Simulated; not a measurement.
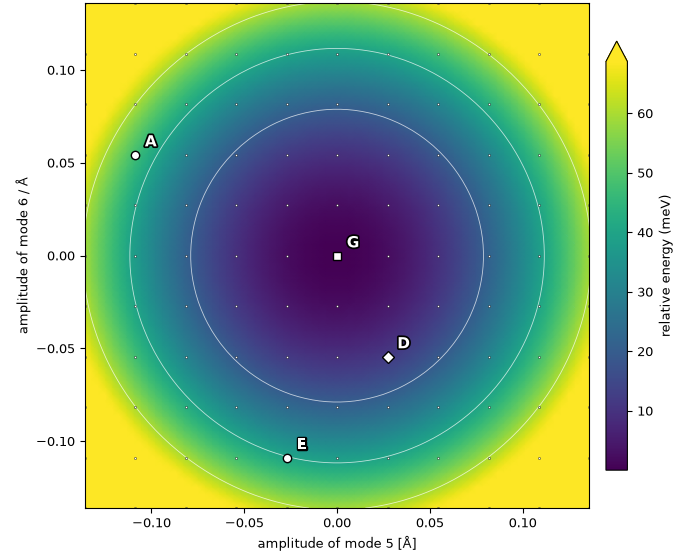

CaMg (Pm-3m, No. 221; 2 atoms in the cell). 
- The energy is mapped over two normal modes frozen in (zone-centre modes of the 2-atom cell of this scan).
- Coordinates scanned: (1) amplitude of mode 5 (212 cm⁻¹), largest displacement; (2) amplitude of mode 6 (212 cm⁻¹), largest displacement.
- Nothing is relaxed (the cell and all other modes fixed).
- Grid: 11 × 11 points; 21 points were computed and 100 follow by symmetry.
- Points are written as (first, second).
- Energies are in meV per cell, from the lowest grid point.
- Computed with an electronic-structure code, DFT LDA, scalar-relativistic, plane waves, PAW. Settings: cutoff 520 eV, k-mesh 12×12×12, gaussian smearing 0.15 eV, no spin polarisation.

Drawn: a smooth colour map with a few white contour lines, dots at the grid points, one colour for all values above the top of the scale, lettered points. Between grid points the surface is interpolated.

Question: Is A the lowest point of the computed grid?

Answer: No. A lies 48 meV above the lowest grid point, which is at (0.000 Å, 0.000 Å).

Question: Rank the lettered points by energy, lowest first.

Answer: G (0 meV), D (12 meV), E (40 meV), A (48 meV).

The run behind this (2 atoms in its input) took 3.1 min (wall time) on one thread of AMD EPYC 9R45 (Zen 5). Launch command: `dft run input.yaml --threads 1 --pin off --max-ram 2048MiB --backend cpu --events-out ev --progress --plain --runs-dir out`. The host was shared, so the time is rough. The program was a development build.
